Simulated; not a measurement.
# Preparing ZnO (P6_3mc) as a host crystal

Aim: the runs on the perfect crystal ZnO (P6_3mc) that a defect calculation needs first.

Program: an electronic-structure code. Level of theory: plane-wave PAW DFT, r2SCAN; relaxation of the host's cell and atoms; PAW set soft_1, in the first sound run; inputs show where later runs differ. Results are calculated unless marked as measured.

### Step 1. The structure

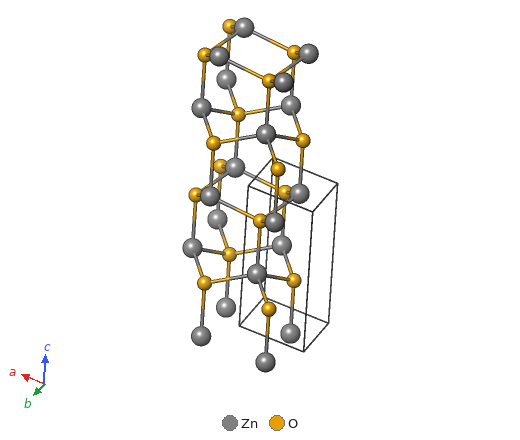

The starting structure, seen from a free direction (zinc grey, oxygen orange). 2×2×2 cells are drawn. Some periodic images of atoms are drawn too.

### Step 2. Host cell relaxation

Lattice and positions are set free, within the symmetry that the program keeps.

cell/input.yaml

```yaml
crystal:
  lattice:
    - [3.237351, 0.0, 0.0]
    - [-1.6186755, 2.8036282, 0.0]
    - [0.0, 0.0, 5.2220613]
  atoms:
    - { symbol: Zn, position: [0.66666667, 0.33333333, 0.5005917] }
    - { symbol: Zn, position: [0.33333333, 0.66666667, 0.0005917] }
    - { symbol: O, position: [0.66666667, 0.33333333, 0.8797183] }
    - { symbol: O, position: [0.33333333, 0.66666667, 0.3797183] }
basis:
  ecutwfc: 500
  xc_grid: 2
hamiltonian:
  xc: r2scan
  pseudopotentials: { kind: paw, paw: { folder: soft_1 } }
kpoints:
  mp_grid: { grid: [10, 10, 6] }
scf:
  occupations: { method: fixed }
  max_iter: 100
relax:
  f_tol: 0.005
  max_steps: 60
  cell: {}
output:
  forces: true
  stress: true
checkpoint:
  write: "../cell.run"
  compress: false
  write_wavefunctions: false
  write_every: 100000
```

Run with:

```bash
$ dft run input.yaml --threads 32 --pin off --max-ram 84787MiB --backend cuda --events-out ev --progress --plain --runs-dir out --max-vram 78GiB
```

Numbers of over 12 decimals in the logs are rounded to 6 here.

The log of the run:

```text
[... repeated set-up lines and file paths are left out, and long positions are rounded to six places ...]
Engine: dft, aarch64-unknown-linux-gnu
Pseudopotentials: kind: paw
Pseudopotential: Zn, paw, valence charge 12, recommended cutoff 500 eV (meta_gga), soft_1/Zn.paw
Pseudopotential: O, paw, valence charge 6, recommended cutoff 500 eV (meta_gga), soft_1/O.paw
Functional definition: r2SCAN
  parameter k0 = 0.174
  parameter k1 = 0.065
  parameter a1 = 4.9479
  exchange = r2scan_x(k0 = k0, k1 = k1, a1 = a1)
  correlation = r2scan_c
[...]
Crystal: 4 atoms, lattice volume = 47.397 Å³
Basis set: ecut = 500 eV, 1177 PW (Γ), exchange–correlation on 48×48×80 points (8 copies of the dense FFT grid, shifted against one another)
Bands: 22, of which v1, the nominal top of the filled ones, is band 18 counted from 1 (17 counted from 0)
Symmetry: 12 space group operations
Space group: P63mc (ITA 186), of the structure as read, at distance tolerance 3.6e-5 Å
k-points: 56 of 600 (time reversal used)
Non-local potential: Zn, projectors of the file, l = 0: 2, l = 1: 2, l = 2: 3, l = 3: 1
Non-local potential: O, projectors of the file, l = 0: 2, l = 1: 2, l = 2: 1
PAW form: soft (Blöchl's): semilocal exchange-correlation on the pseudo side does not see the compensation charge
PAW frozen core: Zn, regenerated for the run's functional (the file was generated under x = pbe(κ = 0.804, μ = 0.219515), c = pbe(β = 0.066725))
PAW frozen core: O, regenerated for the run's functional (the file was generated under x = pbe(κ = 0.804, μ = 0.219515), c = pbe(β = 0.066725))
PAW one-centre angular grid: Zn, 590 points (default); XC on 160 Gauss nodes
PAW one-centre angular grid: O, 302 points (default); XC on 160 Gauss nodes
Initial density: superposition of atomic densities (chi_scale 0.1, normalization cell, long waves kept (reshape's long-wave potential 0.00 eV rms))
Initial wavefunctions: pseudopotential atomic-orbital guess
[...]
Functional: x = r2scan, c = r2scan; τ floored in thin density (d = 2e-4 eV/Å³)
SCF iter   1: F=—  HF=-7790.854318 eV  |Δ(HF+E_count)|=         —  Δρ=1.24e-1  dr2=3.83e0  dr2_τ=8.62e-2  Hψ=5795
preconditioner: auto → Resta (q_TF=auto, 2.606 Å⁻¹)  ε∞=5.7  [insulator: Δε(μ)=1.673 eV  Ē_g=14.865 eV  n_scr=22 (ndim 8)  ℏωp=32.4 eV  f_vac=0.000  ε∞_Penn≈5.7]
SCF iter   2: F=—  HF=-7789.894420 eV  |Δ(HF+E_count)|=   9.60e-1  Δρ=3.01e-2  dr2=3.59e-1  dr2_τ=1.73e-2  Hψ=2858
[...]
SCF iter   9: F=-7789.864603 eV  HF=-7789.864603 eV  |Δ(HF+E_count)|=   1.92e-7  Δρ=7.76e-6  dr2=2.11e-8  dr2_τ=1.17e-9  Hψ=5592
SCF 1 converged in 9 iterations: F = -7789.864603 eV  dr2 = 2.11e-8
  greatest PAW one-centre occupation: 0.987 electrons in one spin orbital (limit 2), on the Zn atom at site 1 (counted from 0), in its partial waves of l = 2
relax step   1: F+E_penalty+E_count = -7789.86460267 eV  Δ(F+E_penalty+E_count) = +0.000e0 eV  max|allowed force component| = 6.085e-3 eV/Å  Δτ_max = 0.0000 Å  P = -0.498 GPa  Ω = 47.397 Å³  (9 SCF iters, dr2 threshold 1.00e-7 eV, accepted)
[... the SCF cycles and remarks between the steps are left out from here to the last step ...]
relax step   2: F+E_penalty+E_count = -7789.86489065 eV  Δ(F+E_penalty+E_count) = -2.880e-4 eV  max|allowed force component| = 6.223e-3 eV/Å  Δτ_max = 0.0004 Å  P = -0.235 GPa  Ω = 47.313 Å³  energy of the carried Pulay correction = +8.119e-5 eV  (4 SCF iters, dr2 threshold 4.00e-7 eV, accepted)
relax step   3: F+E_penalty+E_count = -7789.86502876 eV  Δ(F+E_penalty+E_count) = -1.381e-4 eV  max|allowed force component| = 4.030e-3 eV/Å  Δτ_max = 0.0005 Å  P = +0.006 GPa  Ω = 47.236 Å³  energy of the carried Pulay correction = +1.552e-4 eV  (5 SCF iters, dr2 threshold 1.38e-7 eV, accepted)
[...]
iter 1 solved again at ethr=1.13e-7 eV; its pass at ethr=3.10e-3 eV (dr2=4.05e-5 eV) is discarded
SCF iter   1: F=—  HF=-7789.864732 eV  |Δ(HF+E_count)|=         —  Δρ=2.14e-5  dr2=8.55e-8  dr2_τ=2.85e-8  Hψ=9381
[...]
SCF iter   2: F=—  HF=-7789.864841 eV  |Δ(HF+E_count)|=   1.08e-4  Δρ=1.48e-5  dr2=3.94e-8  dr2_τ=2.81e-9  Hψ=2292
SCF iter   3: F=—  HF=-7789.864841 eV  |Δ(HF+E_count)|=   1.30e-9  Δρ=2.55e-6  dr2=1.34e-9  dr2_τ=4.12e-10  Hψ=1977
SCF iter   4: F=—  HF=-7789.864841 eV  |Δ(HF+E_count)|=   2.51e-9  Δρ=1.02e-6  dr2=3.87e-10  dr2_τ=4.37e-11  Hψ=2128
SCF iter   5: F=—  HF=-7789.864841 eV  |Δ(HF+E_count)|=  2.02e-10  Δρ=6.17e-7  dr2=1.36e-10  dr2_τ=5.83e-12  Hψ=2127
SCF iter   6: F=-7789.864841 eV  HF=-7789.864841 eV  |Δ(HF+E_count)|=  1.29e-10  Δρ=1.91e-7  dr2=1.95e-11  dr2_τ=6.31e-13  Hψ=7044
SCF 4 converged in 6 iterations: F = -7789.864841 eV  dr2 = 1.95e-11
relax step   4: F+E_penalty+E_count = -7789.86484074 eV  Δ(F+E_penalty+E_count) = +1.880e-4 eV  max|allowed force component| = 4.052e-3 eV/Å  Δτ_max = 0.0000 Å  P = +0.006 GPa  Ω = 47.236 Å³  stress off target by 2.33e-2 GPa  SCF on the basis re-selected at this cell (its energy is not comparable with the rows above)  (6 SCF iters)
basis re-selected at this cell: Δ(F+E_penalty+E_count) = +1.880e-4 eV, ΔP = -0.000 GPa vs the last step (what re-selecting the basis moved, of the pressure what is left beyond the Pulay correction that the steps carried, after the strain that the cell walked [...]
SCF converged after 6 iterations
Free energy (F): -7789.864841 eV
Harris-Foulkes:  -7789.864841 eV  (|F-HF|=1.82e-12)
Internal energy: -7789.864841 eV  (E = F + TS)
E sigma→0 (E₀):  -7789.864841 eV
Fermi energy:    6.918175 eV
--- Per-component energies (eV) ---
  E_band       = 47.846821
  E_kinetic    = 629.975706
  E_local      = -4446.295322  (includes V_loc(G=0)·N_el)
  E_nonlocal   = 1767.647354
  E_hartree    = 1676.904727
  E_xc         = -280.241608
  E_vxc        = -304.725094  (∫ρ·V_xc dr)
  E_paw        = -4167.118773  (= ΣΔE_a)
  E_vpaw       = -970.513409  (= ΣTr[D̂ρ^β])
  E_aug_tail   = 0.000657  (compensation charges beyond the density's cutoff)
  E_vtau       = 17.947538  (kinetic-family band-sum trace: ∫τ·v_τ [+ j·A + Jᵃ·Aᵃ] dr)
  E_ewald      = -2970.308465
  E_core_change = -0.429116  (= ΣΔE_core)
  E_smearing   = -0.000000  (= −TS)
  E_closure    = -0.000000  (closes the sum)
  Σ components = -7789.864841   (vs F -7789.864841, Δ=0.00e0)
--- Forces (eV/Å), atoms counted from 1 ---
  atom   1  Zn     0.00000000     0.00000000    -0.00369246
  atom   2  Zn     0.00000000    -0.00000000    -0.00369246
  atom   3  O      0.00000000    -0.00000000     0.00441084
  atom   4  O     -0.00000000     0.00000000     0.00441084
  max |Σ_I F_I| component: 1.44e-3 eV/Å
--- Stress (GPa, compression-positive) ---
       -0.002171      -0.000000      -0.000000
        0.000000      -0.002171      -0.000000
       -0.000000      -0.000000       0.023265
  P = ⅓ Tr σ = 0.0063 GPa (0.063 kbar)
--- Band table (eV; the first three rows and the last of 56) ---
  k-point 0: bands = ["-12.2228", "-11.5049", "1.0669", "1.0669", "1.1205", "1.1882", "1.2735", "1.2735", "2.3282", "2.3282", "2.5355", [... rest cut ...]
  k-point 1: bands = ["-12.1770", "-11.5556", "1.0685", "1.0720", "1.0748", "1.0748", "1.2529", "1.2529", "2.3470", "2.3470", "2.5274", [... rest cut ...]
--- Relaxed structure (3 steps of the walk, 3 accepted, 1 SCFs on fresh bases) ---
  F+E_penalty+E_count = -7789.86484074 eV   max|allowed force component| = 4.052e-3 eV/Å   (the final SCF, on the basis selected at the relaxed cell)
  cell:  # Å, volume = 47.2360 Å³
    - [3.234895, 0.0, 0]
    - [-1.617448, 2.801502, 0]
    - [0.0, 0, 5.212208]
  atoms:
    - { symbol: Zn, position: [0.666667, 0.333333, 0.500418] }
    - { symbol: Zn, position: [0.333333, 0.666667, 0.000418] }
    - { symbol: O, position: [0.666667, 0.333333, 0.879892] }
    - { symbol: O, position: [0.333333, 0.666667, 0.379892] }
```

Wall time 3.5 s (1 × NVIDIA GB200 with 32 threads of Arm Neoverse V2, shared host); peak memory 0.93 GiB; 10 s of CPU time.

Relaxation path:

```
step  energy less that of the first step (eV)  largest force component (eV/Å)  pressure (GPa)  volume (Å³)
   1                                   0.0000                          0.0061           -0.50        47.40
   2                                  -0.0003                          0.0062           -0.23        47.31
   3                                  -0.0004                          0.0040            0.01        47.24
  4*                                  -0.0002                          0.0041            0.01        47.24
```

Relaxation steps marked * repeat the geometry before them on a plane-wave basis chosen anew for their cell, so energy and pressure can jump there.

Forces are held to the 12 operations that the run works with; a distortion that breaks them can't arise in this run.

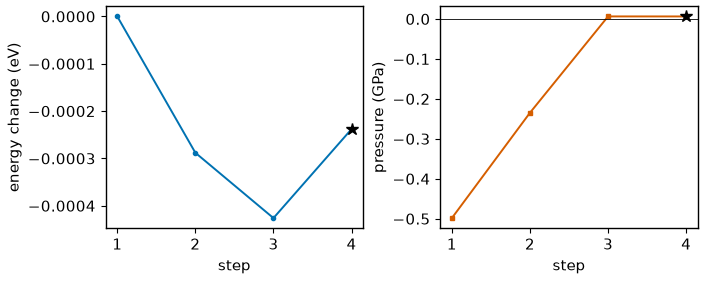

Energy and pressure along the relaxation. Stars mark steps on a basis chosen anew.

```
conventional cell, symmetrised  before  after  change
                         a (Å)   3.237  3.235  -0.1 %
                         b (Å)   3.237  3.235  -0.1 %
                         c (Å)   5.222  5.212  -0.2 %
              volume (Å³/atom)   11.85  11.81  -0.3 %
```

This step gave:

- pressure: 0.006307 GPa

### Step 3. Dielectric tensors of the host

The response to a uniform electric field gives the electronic dielectric tensor.

This step: plane-wave PAW DFPT, PBEsol; dielectric tensors, Born charges and zone-centre modes of the host; PAW set soft_1.

eps/input.yaml

```yaml
crystal:
  lattice:
    - [3.2348953597, 0.0, 0.0]
    - [-1.6174476799, 2.8015015601, 0.0]
    - [0.0, 0.0, 5.2122082498]
  atoms:
    - { symbol: Zn, position: [0.6666666667, 0.3333333333, 0.5004175113] }
    - { symbol: Zn, position: [0.3333333333, 0.6666666667, 0.0004175113] }
    - { symbol: O, position: [0.6666666667, 0.3333333333, 0.8798924887] }
    - { symbol: O, position: [0.3333333333, 0.6666666667, 0.3798924887] }
basis:
  ecutwfc: 420
hamiltonian:
  xc: pbesol
  pseudopotentials: { kind: paw, paw: { folder: soft_1 }, xc_functional: pbe }
kpoints:
  mp_grid: { grid: [9, 9, 5] }
scf:
  occupations: { method: fixed }
  max_iter: 100
phonons:
  method: dfpt
  dielectric: true
  rigid_motions: translations
```

The log of the run:

```text
[...]
Crystal: 4 atoms, lattice volume = 47.236 Å³
Basis set: ecut = 420 eV, 941 PW (Γ), exchange–correlation on 48×48×72 points (8 copies of the dense FFT grid, shifted against one another)
Bands: 22, of which v1, the nominal top of the filled ones, is band 18 counted from 1 (17 counted from 0)
Symmetry: 12 space group operations
k-points: 115 of 405 (irreducible under 2 space group operations, time reversal used)
[...]
SCF iter   1: F=—  HF=-7685.185201 eV  |Δ(HF+E_count)|=         —  Δρ=1.10e-1  dr2=3.03e0  Hψ=11917
[...]
SCF iter   2: F=—  HF=-7684.362580 eV  |Δ(HF+E_count)|=   8.23e-1  Δρ=2.22e-2  dr2=2.12e-1  Hψ=5756
[...]
SCF iter  11: F=-7684.261888 eV  HF=-7684.261888 eV  |Δ(HF+E_count)|=  2.80e-10  Δρ=2.58e-7  dr2=2.54e-11  Hψ=15663
SCF 1 converged in 11 iterations: F = -7684.261888 eV  dr2 = 2.54e-11
[...]
the response reads at least the filled bands of the reference SCF and the lowest empty band at each k-point, and that SCF's band table does not vouch for those bands. The notice of the band table in this run's record says why
[...]
NSCF: frozen V_eff on 1 k-points
[...]
NSCF: frozen V_eff on 36 k-points, pencils in batches of 32, up to order 88
[...]
DFPT response loops at q = (0, 0, 0) (fractional): preconditioner auto → Resta (q_TF=auto, 2.608 Å⁻¹)  ε∞=9.3 (no band partly filled); β = 1.00, the filter's whole step (`scf.mixing.beta` (0.50) is not read by the response loops at its default; [...]
[...]
DFPT response loops at Γ: preconditioner auto → Resta (q_TF=auto, 2.608 Å⁻¹)  ε∞=9.3 (no band partly filled); β = 1.00, the filter's whole step (`scf.mixing.beta` (0.50) is not read by the response loops at its default; [...]
── the response to a field inside a basis, on 14×14×8 k-points: an SCF that follows is theirs, and a resumed run solves both again ──
[...]
Bands: 19, of which v1, the nominal top of the filled ones, is band 18 counted from 1 (17 counted from 0)
k-points: 224
[...]
Eigensolver: Dense (224 Hₖ)
SCF iter   1: F=—  HF=-7684.261032 eV  |Δ(HF+E_count)|=         —  Δρ=4.01e-4  dr2=1.54e-5
[...]
SCF iter   5: F=-7684.261030 eV  HF=-7684.261030 eV  |Δ(HF+E_count)|=   9.60e-8  Δρ=1.30e-5  dr2=3.27e-8
SCF 1 converged in 5 iterations: F = -7684.261030 eV  dr2 = 3.27e-8
[...]
WARN: field response: ε∞ stands inside a basis, on 14×14×8 points; [...]
SCF converged after 11 iterations
Free energy (F): -7684.261888 eV
[...]
Internal energy: -7684.261888 eV  (E = F + TS)
E sigma→0 (E₀):  -7684.261888 eV
Fermi energy:    7.140223 eV
[...]
--- Band table (eV; the first three rows and the last of 115) ---
[...]
--- Phonons (Γ-DFPT): 4 representative perturbations + reference (Σ response iterations 24) ---
  k mesh reduced under 2 symmetry operations, with k and −k counted as one. Each operation leaves every solved perturbation unchanged. A smaller set is not considered because the run solves the response to a homogeneous field
  ASR residual: 2.055e-4 → 0.000e0 eV/Å²; symmetrization residual: 2.175e-9 eV/Å²
  ASR residual per site (eV/Å²): 8.71e-5 8.71e-5 2.05e-4 2.05e-4
  Γ frequencies (cm⁻¹): 0.00 0.00 0.00 88.84 88.84 250.56 366.77 387.32 387.32 419.01 419.01 528.47
  ε∞ (high-frequency dielectric tensor):
        5.303922     0.000000    -0.000000
        0.000000     5.303922     0.000000
       -0.000000     0.000000     5.342954
  ε⁰ (static dielectric tensor: ions relaxed, cell fixed):
       10.108048     0.000000    -0.000000
        0.000000    10.108048    -0.000000
       -0.000000    -0.000000    10.971661
  ε⁰ − ε∞ (ionic part):
        4.804126    -0.000000    -0.000000
       -0.000000     4.804126    -0.000000
       -0.000000    -0.000000     5.628707
  softest optical mode at Γ: 88.84 cm⁻¹; the repairs (sum rule, projections) moved no ω² at Γ by more than (1.87 cm⁻¹)²
  Born effective charges Z* (e; rows j = field, columns β = displacement):
    site 0:
         2.10864   -0.00000   -0.00000
         0.00000    2.10864    0.00000
        -0.00000    0.00000    2.16135
    site 1:
         2.10864   -0.00000   -0.00000
         0.00000    2.10864   -0.00000
        -0.00000   -0.00000    2.16135
    site 2:
        -2.10864    0.00000    0.00000
        -0.00000   -2.10864   -0.00000
         0.00000    0.00000   -2.16135
    site 3:
        -2.10864    0.00000    0.00000
        -0.00000   -2.10864   -0.00000
         0.00000   -0.00000   -2.16135
  Z* charge neutrality: 1.723e-3 e pre-enforcement
  solved inside a basis spanned on kpoints, on 14×14×8 k-points transformed towards the longest dipole: ε∞ is read to err by 1.7e-2, Z* by 1.3e-2 e (field_mesh: kpoints solves on kpoints); Z* is corrected for what the basis lacks
  optical modes at Γ without the LO–TO term, one row a degenerate level:
      ω (cm⁻¹)  modes    IR ((D/Å)²/amu)
         88.84      2             0.0000
        250.56      1             0.0000
        366.77      1            16.7694
        387.32      2            31.9230
        419.01      2             0.0000
        528.47      1             0.0000
  optical modes at Γ + LO–TO along q̂ = [1.0000, 0.0000, 0.0000]:
      ω (cm⁻¹)  modes    IR ((D/Å)²/amu)
         88.84      2             0.0000
        250.56      1             0.0000
        366.77      1            16.7694
        387.32      1            15.9615
        419.01      2             0.0000
        528.47      1             0.0000
        534.70      1            15.9615
  optical modes at Γ + LO–TO along q̂ = [0.0000, 1.0000, 0.0000]:
      ω (cm⁻¹)  modes    IR ((D/Å)²/amu)
         88.84      2             0.0000
        250.56      1             0.0000
        366.77      1            16.7694
        387.32      1            15.9615
        419.01      2             0.0000
        528.47      1             0.0000
        534.70      1            15.9615
  optical modes at Γ + LO–TO along q̂ = [0.0000, 0.0000, 1.0000]:
      ω (cm⁻¹)  modes    IR ((D/Å)²/amu)
         88.84      2             0.0000
        250.56      1             0.0000
        387.32      2            31.9230
        419.01      2             0.0000
        525.58      1            16.7694
        528.47      1             0.0000
```

Elapsed: 11 s, on 1 × NVIDIA GB200 with 32 threads; peak memory 2.3 GiB.

The column dr2 measures how far the density is from self-consistency, as an energy; F and HF (Harris–Foulkes) agree once it is small.

Electronic dielectric tensor:

```
5.30 0.00 0.00
0.00 5.30 0.00
0.00 0.00 5.34
```

Static dielectric tensor:

```
10.11  0.00  0.00
 0.00 10.11  0.00
 0.00  0.00 10.97
```

The principal values of the electronic dielectric tensor are 5.30, 5.30 and 5.34. The principal values of the static dielectric tensor are 10.11, 10.11 and 10.97.

[end of part 1 of 3]

[Logs are printed without paths, hosts, clocks, repeated set-up lines and the standing remarks that a program may print on its own settings, such as how far it seeks lower states.]

[Hosts, paths, dates, database ids (printed as entryN), source tags and the programs' standing remarks are cut or masked in the printed files.]

[Runs of the host that timed out are not shown.]

[For some hosts the program warned that the k-mesh of the response run may be too coarse for force constants and the static dielectric constant; such warnings are not always shown.]
